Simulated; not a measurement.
**Charge state +2 of Ge_Ca in CaO (Fm-3m)**

One charge state (+2) of a substitutional impurity in CaO (Fm-3m), run in a cell of 54 host atoms with 1 Ca taken out and 1 Ge put in.

Main program and level: unnamed code; plane-wave PAW DFT, r2SCAN; relaxation and single points of a defect supercell at fixed charge in a uniform background.

## 1. The structure

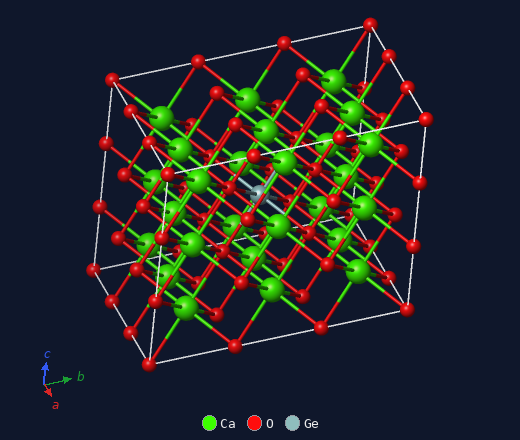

Start, viewed slightly off an axis; calcium green, oxygen red, germanium teal. Bonds to atoms that aren't drawn are left out. Some periodic images of atoms are drawn too.

The cell holds 54 atoms: 26 Ca, 27 O and 1 Ge. Its edges and angles: a = 10.173 Å, b = 10.173 Å, c = 10.173 Å, α = 60.0°, β = 60.0°, γ = 60.0°. It derives from CaO (space group Fm-3m). Nearest the centre at fractional (0.667, 0.667, 0.333): Ge51 at 0.00 Å, O28 at 2.40 Å, O44 at 2.40 Å, O32 at 2.40 Å, O34 at 2.40 Å, O46 at 2.40 Å, O50 at 2.40 Å, Ca21 at 3.39 Å. The cell carries charge +2.

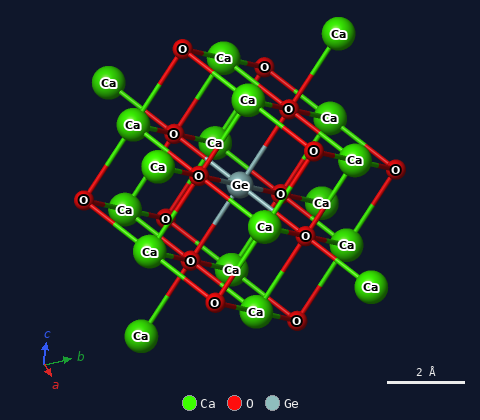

The atoms within 5 Å of the centre.

As a file:

```xyz
54
Lattice="0.0000 7.1931 7.1931 7.1931 0.0000 7.1931 7.1931 7.1931 0.0000" Properties=species:S:1:pos:R:3 pbc="T T T"
Ca    0.0000    0.0000    0.0000
O     2.3977    2.3977    2.3977
Ca    2.3977    2.3977    0.0000
O     4.7954    4.7954    2.3977
Ca    4.7954    4.7954    0.0000
O     7.1931    7.1931    2.3977
Ca    2.3977    0.0000    2.3977
O     4.7954    2.3977    4.7954
Ca    4.7954    2.3977    2.3977
O     7.1931    4.7954    4.7954
Ca    7.1931    4.7954    2.3977
O     9.5908    7.1931    4.7954
Ca    4.7954    0.0000    4.7954
O     7.1931    2.3977    7.1931
Ca    7.1931    2.3977    4.7954
O     9.5908    4.7954    7.1931
Ca    9.5908    4.7954    4.7954
O    11.9885    7.1931    7.1931
Ca    0.0000    2.3977    2.3977
O     2.3977    4.7954    4.7954
Ca    2.3977    4.7954    2.3977
O     4.7954    7.1931    4.7954
Ca    4.7954    7.1931    2.3977
O     7.1931    9.5908    4.7954
Ca    2.3977    2.3977    4.7954
O     4.7954    4.7954    7.1931
Ca    4.7954    4.7954    4.7954
O     7.1931    7.1931    7.1931
Ca    7.1931    7.1931    4.7954
O     9.5908    9.5908    7.1931
Ca    4.7954    2.3977    7.1931
O     7.1931    4.7954    9.5908
Ca    7.1931    4.7954    7.1931
O     9.5908    7.1931    9.5908
Ca    9.5908    7.1931    7.1931
O    11.9885    9.5908    9.5908
Ca    0.0000    4.7954    4.7954
O     2.3977    7.1931    7.1931
Ca    2.3977    7.1931    4.7954
O     4.7954    9.5908    7.1931
Ca    4.7954    9.5908    4.7954
O     7.1931   11.9885    7.1931
Ca    2.3977    4.7954    7.1931
O     4.7954    7.1931    9.5908
Ca    4.7954    7.1931    7.1931
O     7.1931    9.5908    9.5908
Ca    7.1931    9.5908    7.1931
O     9.5908   11.9885    9.5908
Ca    4.7954    4.7954    9.5908
O     7.1931    7.1931   11.9885
Ge    7.1931    7.1931    9.5908
O     9.5908    9.5908   11.9885
Ca    9.5908    9.5908    9.5908
O    11.9885   11.9885   11.9885
```

Screening for the image-charge correction: ε∞ = 3.85, ε0 = 16.67, computed on the host (DFPT, PBEsol, on the r2SCAN cell), and a cell off the functional's own equilibrium shifts the ionic part.

The cell's shortest repeat is 10.2 Å.

## 2. Relaxation, r2SCAN

Each atom starts 0.05 Å or so off its site in a random direction: a symmetric start keeps its symmetry, and would miss off-centre moves and Jahn–Teller distortions. Forces are taken at one point at (¼, ¼, ¼). The cell holds 2 electrons fewer than the neutral one, with a uniform background that keeps it neutral on the whole.

Input file qp2.relax/input.yaml:

```yaml
crystal:
  lattice:
    - [0.0, 2.39769239, 2.39769239]
    - [2.39769239, 0.0, 2.39769239]
    - [2.39769239, 2.39769239, 0.0]
  atoms:
    - { symbol: Ca, position: [0.0, 0.0, 0.0] }
    - { symbol: O, position: [0.5, 0.5, 0.5] }
  supercell: [3, 3, 3]
  defects: [{ substitution: { at: 50, symbol: Ge } }]
total_charge: 2
basis:
  ecutwfc: 500
  xc_grid: 2
hamiltonian:
  xc: r2scan
  pseudopotentials: { kind: paw, paw: { folder: soft_1 } }
kpoints:
  mp_grid: { grid: [1, 1, 1], shift: [0.25, 0.25, 0.25] }
scf:
  occupations: { method: fixed }
  max_iter: 80
output:
  forces: true
  charged_corrections: { epsilon: 3.85, static_epsilon: 16.67 }
relax:
  f_tol: 0.02
  max_steps: 80
  random_displacement: { amplitude: 0.05, seed: 3190 }
checkpoint:
  write: "../qp2.relax.run"
  compress: false
  write_wavefunctions: true
  write_every: 100000
```

Launch:

```console
$ dft run input.yaml --threads 4 --pin off --max-ram 15073MiB --backend cpu --events-out ev --progress --plain --runs-dir out
```

Numbers of over 12 decimals in the logs are rounded to 6 here.

The program printed:

```text
[... repeated set-up lines and file paths are left out, and long positions are rounded to six places ...]
Engine: dft, aarch64-unknown-linux-gnu
Pseudopotentials: kind: paw
Pseudopotential: Ca, paw, valence charge 10, recommended cutoff 500 eV (meta_gga), soft_1/Ca.paw
Pseudopotential: O, paw, valence charge 6, recommended cutoff 500 eV (meta_gga), soft_1/O.paw
Pseudopotential: Ge, paw, valence charge 14, recommended cutoff 500 eV (meta_gga), soft_1/Ge.paw
Functional definition: r2SCAN
  parameter k0 = 0.174
  parameter k1 = 0.065
  parameter a1 = 4.9479
  exchange = r2scan_x(k0 = k0, k1 = k1, a1 = a1)
  correlation = r2scan_c
Crystal: 54 atoms, lattice volume = 744.345 Å³
Basis set: ecut = 500 eV, 18883 PW (Γ), exchange–correlation on 150×150×150 points (8 copies of the dense FFT grid, shifted against one another)
Bands: 271, of which v1, the nominal top of the filled ones, is band 217 counted from 1 (216 counted from 0)
Symmetry: 1 space group operations
k-points: 1
Non-local potential: Ca, projectors of the file, l = 0: 3, l = 1: 2, l = 2: 2
Non-local potential: O, projectors of the file, l = 0: 2, l = 1: 2, l = 2: 1
Non-local potential: Ge, projectors of the file, l = 0: 2, l = 1: 2, l = 2: 3, l = 3: 1
PAW form: soft (Blöchl's): semilocal exchange-correlation on the pseudo side does not see the compensation charge
PAW frozen core: Ca, regenerated for the run's functional (the file was generated under x = pbe(κ = 0.804, μ = 0.219515), c = pbe(β = 0.066725))
PAW frozen core: O, regenerated for the run's functional (the file was generated under x = pbe(κ = 0.804, μ = 0.219515), c = pbe(β = 0.066725))
PAW frozen core: Ge, regenerated for the run's functional (the file was generated under x = pbe(κ = 0.804, μ = 0.219515), c = pbe(β = 0.066725))
PAW one-centre angular grid: Ca, 302 points (default); XC on 160 Gauss nodes
PAW one-centre angular grid: O, 302 points (default); XC on 160 Gauss nodes
PAW one-centre angular grid: Ge, 590 points (default); XC on 160 Gauss nodes
Initial density: superposition of atomic densities (chi_scale 0.1, normalization cell, long waves kept (reshape's long-wave potential 0.22 eV rms))
Initial wavefunctions: pseudopotential atomic-orbital guess
Functional: x = r2scan, c = r2scan; τ floored in thin density (d = 2e-4 eV/Å³)
SCF iter   1: F=—  HF=-67145.155574 eV  |F-HF|=—  |Δ(HF+E_count)|=         —  Δρ=8.84e-2  dr2=7.38e1  dr2_τ=1.41e0  ethr=3.10e-3  ⟨swp⟩=5.0  Hψ=830  notcnv=0  defer=53
preconditioner: auto → Resta (q_TF=auto, 2.494 Å⁻¹)  ε∞=3.1  [insulator: Δε(μ)=2.406 eV  Ē_g=18.403 eV  n_scr=180 (ndim 8)  ℏωp=26.6 eV  f_vac=0.000  ε∞_Penn≈3.1]
SCF iter   2: F=—  HF=-67132.569767 eV  |F-HF|=—  |Δ(HF+E_count)|=    1.26e1  Δρ=3.80e-2  dr2=1.40e1  dr2_τ=1.41e0  ethr=3.10e-3  ⟨swp⟩=4.0  Hψ=574  notcnv=0  defer=52
SCF iter   3: F=—  HF=-67131.431770 eV  |F-HF|=—  |Δ(HF+E_count)|=    1.14e0  Δρ=1.91e-2  dr2=2.54e0  dr2_τ=2.56e-1  ethr=3.10e-3  ⟨swp⟩=5.0  Hψ=424  notcnv=0  defer=51
SCF iter   4: F=—  HF=-67131.947715 eV  |F-HF|=—  |Δ(HF+E_count)|=   5.16e-1  Δρ=6.56e-3  dr2=2.72e-1  dr2_τ=2.16e-2  ethr=5.84e-4  ⟨swp⟩=4.0  Hψ=494  notcnv=0  defer=51
SCF iter   5: F=—  HF=-67132.049689 eV  |F-HF|=—  |Δ(HF+E_count)|=   1.02e-1  Δρ=4.57e-3  dr2=1.53e-1  dr2_τ=1.33e-2  ethr=6.26e-5  ⟨swp⟩=3.0  Hψ=421  notcnv=0  defer=52
SCF iter   6: F=—  HF=-67132.022891 eV  |F-HF|=—  |Δ(HF+E_count)|=   2.68e-2  Δρ=1.40e-3  dr2=1.45e-2  dr2_τ=1.44e-3  ethr=3.52e-5  ⟨swp⟩=3.0  Hψ=420  notcnv=0  defer=52
SCF iter   7: F=—  HF=-67132.023020 eV  |F-HF|=—  |Δ(HF+E_count)|=   1.28e-4  Δρ=4.70e-4  dr2=1.64e-3  dr2_τ=1.73e-4  ethr=3.34e-6  ⟨swp⟩=3.0  Hψ=484  notcnv=0  defer=52
SCF iter   8: F=—  HF=-67132.024728 eV  |F-HF|=—  |Δ(HF+E_count)|=   1.71e-3  Δρ=2.32e-4  dr2=3.14e-4  dr2_τ=4.49e-5  ethr=3.78e-7  ⟨swp⟩=2.0  Hψ=417  notcnv=0  defer=52
SCF iter   9: F=—  HF=-67132.024787 eV  |F-HF|=—  |Δ(HF+E_count)|=   5.91e-5  Δρ=9.76e-5  dr2=5.95e-5  dr2_τ=7.17e-6  ethr=7.22e-8  ⟨swp⟩=2.0  Hψ=375  notcnv=0  defer=52
SCF iter  10: F=-67132.024799 eV  HF=-67132.024799 eV  |F-HF|=3.83e-7  |Δ(HF+E_count)|=   1.16e-5  Δρ=3.20e-5  dr2=4.67e-6  dr2_τ=5.63e-7  ethr=2.30e-9  ⟨swp⟩=3.0  Hψ=907  notcnv=0
SCF 1 converged in 10 iterations: F = -67132.024799 eV  dr2 = 4.67e-6
  greatest PAW one-centre occupation: 0.998 electrons in one spin orbital (limit 2), on the Ge atom at site 50 (counted from 0), in its partial waves of l = 2
relax step   1: F+E_penalty+E_count = -67132.02479896 eV  Δ(F+E_penalty+E_count) = +0.000e0 eV  max|allowed force component| = 2.235e0 eV/Å  Δτ_max = 0.0000 Å  (10 SCF iters, dr2 threshold 1.00e-5 eV, accepted)
[... the SCF cycles and remarks between the steps are left out from here to the last step ...]
relax step   2: F+E_penalty+E_count = -67134.36114864 eV  Δ(F+E_penalty+E_count) = -2.336e0 eV  max|allowed force component| = 1.532e0 eV/Å  Δτ_max = 0.1950 Å  (7 SCF iters, dr2 threshold 1.00e-4 eV, accepted)
relax step   3: F+E_penalty+E_count = -67135.45395815 eV  Δ(F+E_penalty+E_count) = -1.093e0 eV  max|allowed force component| = 4.439e-1 eV/Å  Δτ_max = 0.1992 Å  (7 SCF iters, dr2 threshold 1.00e-4 eV, accepted)
relax step   4: F+E_penalty+E_count = -67135.63647174 eV  Δ(F+E_penalty+E_count) = -1.825e-1 eV  max|allowed force component| = 2.318e-1 eV/Å  Δτ_max = 0.0450 Å  (6 SCF iters, dr2 threshold 1.65e-5 eV, accepted)
relax step   5: F+E_penalty+E_count = -67135.66093434 eV  Δ(F+E_penalty+E_count) = -2.446e-2 eV  max|allowed force component| = 2.707e-2 eV/Å  Δτ_max = 0.0488 Å  (6 SCF iters, dr2 threshold 4.51e-6 eV, accepted)
SCF iter   1: F=—  HF=-67135.658997 eV  |F-HF|=—  |Δ(HF+E_count)|=         —  Δρ=2.64e-4  dr2=4.27e-4  dr2_τ=5.26e-3  ethr=1.60e-6  ⟨swp⟩=5.0  Hψ=486  notcnv=0  defer=51
SCF iter   2: F=—  HF=-67135.659849 eV  |F-HF|=—  |Δ(HF+E_count)|=   8.51e-4  Δρ=1.28e-4  dr2=1.09e-4  dr2_τ=1.03e-5  ethr=9.84e-8  ⟨swp⟩=2.0  Hψ=508  notcnv=0  defer=52
SCF iter   3: F=—  HF=-67135.659850 eV  |F-HF|=—  |Δ(HF+E_count)|=   8.71e-7  Δρ=6.54e-5  dr2=2.55e-5  dr2_τ=4.15e-6  ethr=2.51e-8  ⟨swp⟩=2.0  Hψ=410  notcnv=0  defer=47
SCF iter   4: F=—  HF=-67135.661281 eV  |F-HF|=—  |Δ(HF+E_count)|=   1.43e-3  Δρ=1.73e-5  dr2=1.45e-6  dr2_τ=2.96e-7  ethr=5.87e-9  ⟨swp⟩=2.0  Hψ=332  notcnv=0  defer=47
SCF iter   5: F=—  HF=-67135.661281 eV  |F-HF|=—  |Δ(HF+E_count)|=   9.78e-7  Δρ=4.50e-6  dr2=1.59e-7  dr2_τ=2.76e-8  ethr=3.33e-10  ⟨swp⟩=2.0  Hψ=441  notcnv=0  defer=47
SCF iter   6: F=-67135.661282 eV  HF=-67135.661282 eV  |F-HF|=4.15e-9  |Δ(HF+E_count)|=   3.45e-8  Δρ=2.17e-6  dr2=2.32e-8  dr2_τ=3.02e-9  ethr=2.30e-11  ⟨swp⟩=4.0  Hψ=788  notcnv=0
SCF 6 converged in 6 iterations: F = -67135.661282 eV  dr2 = 2.32e-8
relax step   6: F+E_penalty+E_count = -67135.66128151 eV  Δ(F+E_penalty+E_count) = -3.472e-4 eV  max|allowed force component| = 2.541e-3 eV/Å  Δτ_max = 0.0053 Å  (6 SCF iters, accepted)
NSCF: frozen V_eff on 1 k-points
the band table was solved once a step of the walk had ended and its energy, with any forces and stress, was formed, with the checks that follow a solve (1244 applications of the Hamiltonian). They found nothing against the state; [...]
iter 1 solved again at ethr=5.30e-12 eV; its pass at ethr=3.10e-3 eV (dr2=2.30e-8 eV) is discarded
SCF iter   1: F=—  HF=-67135.661282 eV  |F-HF|=—  |Δ(HF+E_count)|=         —  Δρ=2.17e-6  dr2=2.31e-8  dr2_τ=3.02e-9  ethr=5.30e-12  ⟨swp⟩=1.0  Hψ=753  notcnv=0
SCF iter   2: F=-67135.661282 eV  HF=-67135.661282 eV  |F-HF|=2.10e-9  |Δ(HF+E_count)|=   2.15e-9  Δρ=9.48e-7  dr2=4.05e-9  dr2_τ=9.06e-10  ethr=5.30e-12  ⟨swp⟩=3.0  Hψ=600  notcnv=0
SCF 7 converged in 2 iterations: F = -67135.661282 eV  dr2 = 4.05e-9
NSCF: frozen V_eff on 1 k-points
the band table was solved once a step of the walk had ended and its energy, with any forces and stress, was formed, with the checks that follow a solve (881 applications of the Hamiltonian). They found nothing against the state; [...]
SCF converged after 2 iterations
Free energy (F): -67135.661282 eV
Harris-Foulkes:  -67135.661282 eV  (|F-HF|=2.10e-9)
Internal energy: -67135.661282 eV  (E = F + TS)
E sigma→0 (E₀):  -67135.661282 eV
Fermi energy:    7.386600 eV
--- Per-component energies (eV) ---
  E_band       = -3104.011610
  E_kinetic    = 11319.437959
  E_local      = -26098.455155  (includes V_loc(G=0)·N_el)
  E_nonlocal   = 3946.421034
  E_hartree    = 9076.757633
  E_xc         = -5319.114520
  E_vxc        = -7550.809669  (∫ρ·V_xc dr)
  E_paw        = -29128.023142  (= ΣΔE_a)
  E_vpaw       = -3338.582136  (= ΣTr[D̂ρ^β])
  E_aug_tail   = 0.007170  (compensation charges beyond the density's cutoff)
  E_vtau       = 464.453546  (kinetic-family band-sum trace: ∫τ·v_τ [+ j·A + Jᵃ·Aᵃ] dr)
  E_ewald      = -30925.006786
  E_core_change = -7.685475  (= ΣΔE_core)
  E_smearing   = -0.000000  (= −TS)
  E_closure    = -0.000000  (closes the sum)
  E_deformation_potential = 38.331885  (in the stress; not in F)
  Σ components = -67135.661282   (vs F -67135.661282, Δ=0.00e0)
--- Forces (eV/Å), atoms counted from 1 ---
  atom   1  Ca    -0.00136837    -0.00232979    -0.00058623
  atom   2  O      0.00008847    -0.00144079    -0.00071531
  [... 25 atoms left out ...]
  atom  28  O      0.00066237    -0.00055720    -0.00051032
  [... 3 atoms left out ...]
  atom  32  O      0.00051627     0.00019947    -0.00032743
  atom  33  Ca     0.00029475    -0.00070043    -0.00046738
  atom  34  O      0.00050621    -0.00167070    -0.00040457
  atom  35  Ca     0.00044327    -0.00040803    -0.00041627
  [... 8 atoms left out ...]
  atom  44  O      0.00058428    -0.00096376     0.00007419
  atom  45  Ca     0.00086423    -0.00076123    -0.00091754
  atom  46  O      0.00008081    -0.00071553     0.00016690
  [... 3 atoms left out ...]
  atom  50  O     -0.00039592    -0.00052599    -0.00076304
  atom  51  Ge     0.00072994    -0.00163115    -0.00029502
  [... 3 atoms left out ...]
  max |Σ_I F_I| component: 5.37e-2 eV/Å
--- Charged-cell corrections in eV (Makov–Payne, q = +2.000 e, ε = 16.670) ---
  F (periodic)     = -67135.661282  (uncorrected; the corrections below are reported, never added to it)
  E_corr1          = +0.550589  (monopole, q²α_M/2εL)
  F Makov-Payne    = -67135.110692  (F + E_corr1; no measured alignment; for a localised charge, not one spread in a band: unchecked)
  no potential alignment in this run, which stands beside a crystal: run the host's input off dft write-host-input, and read the two finished runs by dft place-levels (neither reads a slab, a wire or a sheet, whose cell leaves a vacuum)
--- Band table (eV) ---
  k-point 0: bands = ["-31.8682", "-31.8278", "-31.8270", "-31.8269", [... 263 left out ...] "15.7205", "15.7988", "15.7989", "15.8650"]
--- Relaxed structure (6 steps of the walk, 6 accepted, 0 SCFs on fresh bases) ---
  F+E_penalty+E_count = -67135.66128151 eV   max|allowed force component| = 2.541e-3 eV/Å
  atoms:
    - { symbol: Ca, position: [0.001803, 0.002995, -0.002790] }
    - { symbol: O, position: [0.166001, 0.167181, 0.164577] }
    [... 25 atoms left out ...]
    - { symbol: O, position: [0.525823, 0.526967, 0.473300] }
    [... 3 atoms left out ...]
    - { symbol: O, position: [0.525782, 0.807381, 0.192895] }
    - { symbol: Ca, position: [0.333715, 0.667116, 0.333070] }
    - { symbol: O, position: [0.525805, 0.807319, 0.473298] }
    - { symbol: Ca, position: [0.333663, 0.667163, 0.665406] }
    [... 8 atoms left out ...]
    - { symbol: O, position: [0.806212, 0.526948, 0.192926] }
    - { symbol: Ca, position: [0.665934, 0.334898, 0.333053] }
    - { symbol: O, position: [0.806209, 0.526907, 0.473327] }
    [... 3 atoms left out ...]
    - { symbol: O, position: [0.806185, 0.807347, 0.192904] }
    - { symbol: Ge, position: [0.666011, 0.667130, 0.333118] }
    [... 3 atoms left out ...]
```

The job ended after 90 s (4 threads of Arm Neoverse V2, shared host; peak memory 1.9 GiB).

The steps of the relaxation:

```tsv
step	energy less that of the first step (eV)	largest force component (eV/Å)
1	0.0000	2.2350
2	-2.3363	1.5324
3	-3.4292	0.4439
4	-3.6117	0.2318
5	-3.6361	0.0271
6	-3.6365	0.0025
```

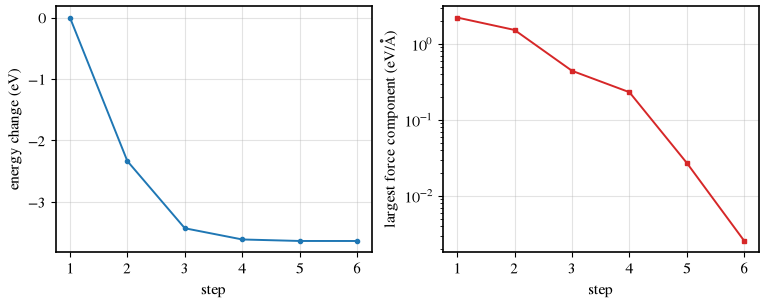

Energy and largest force along the relaxation.

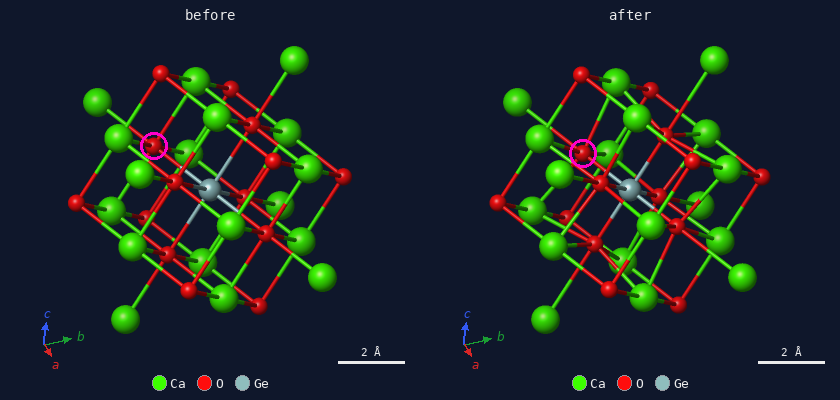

Before and after: the atoms that start within 5 Å of the centre. O28, which moves most, is ringed if it is among them.

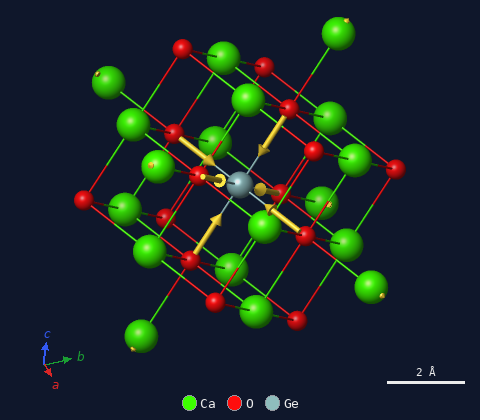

Displacements in the relaxation from the typed sites near the centre, exaggerated, the mean shift taken out; the longest in the cell stands for 0.38 Å.

The atoms that moved most (Å, from the sites as typed, ahead of the random displacement, the mean shift of all atoms taken out):

```tsv
atom	dx	dy	dz	length
O28	0.000	0.000	0.381	0.381
O34	-0.381	0.000	0.000	0.381
O44	0.381	0.000	0.000	0.381
O50	0.000	0.000	-0.381	0.381
O32	0.000	0.381	0.000	0.381
O46	0.000	-0.380	0.000	0.380
Ca7	-0.036	0.001	0.001	0.036
Ca29	0.001	0.000	-0.036	0.036
```

The largest force component ends at 0.0025 eV/Å, within the tolerance of 0.02 eV/Å. The energy fell by 3.64 eV, counted from the randomly displaced start.

Neighbours of Ge51 at the end:

```tsv
atom	distance (Å)
O28	2.017
O34	2.017
O44	2.017
O50	2.017
O46	2.017
O32	2.017
Ca15	3.380
Ca9	3.380
Ca53	3.380
Ca47	3.380
Ca13	3.380
Ca45	3.380
Ca49	3.380
Ca39	3.381
Ca35	3.381
Ca37	3.381
```

(Part 1 of 2 ends here.)

[Logs are printed without paths, hosts, clocks, repeated set-up lines and the standing remarks that a program may print on its own settings, such as how far it seeks lower states.]

[Hosts, paths, dates, database ids (printed as entryN), source tags and the programs' standing remarks are cut or masked in the printed files.]

[A defect's name tells the site on which it was built; relaxed atoms can leave that site.]

[For some hosts the program warned that the k-mesh of the response run may be too coarse for force constants and the static dielectric constant; such warnings are not shown here.]
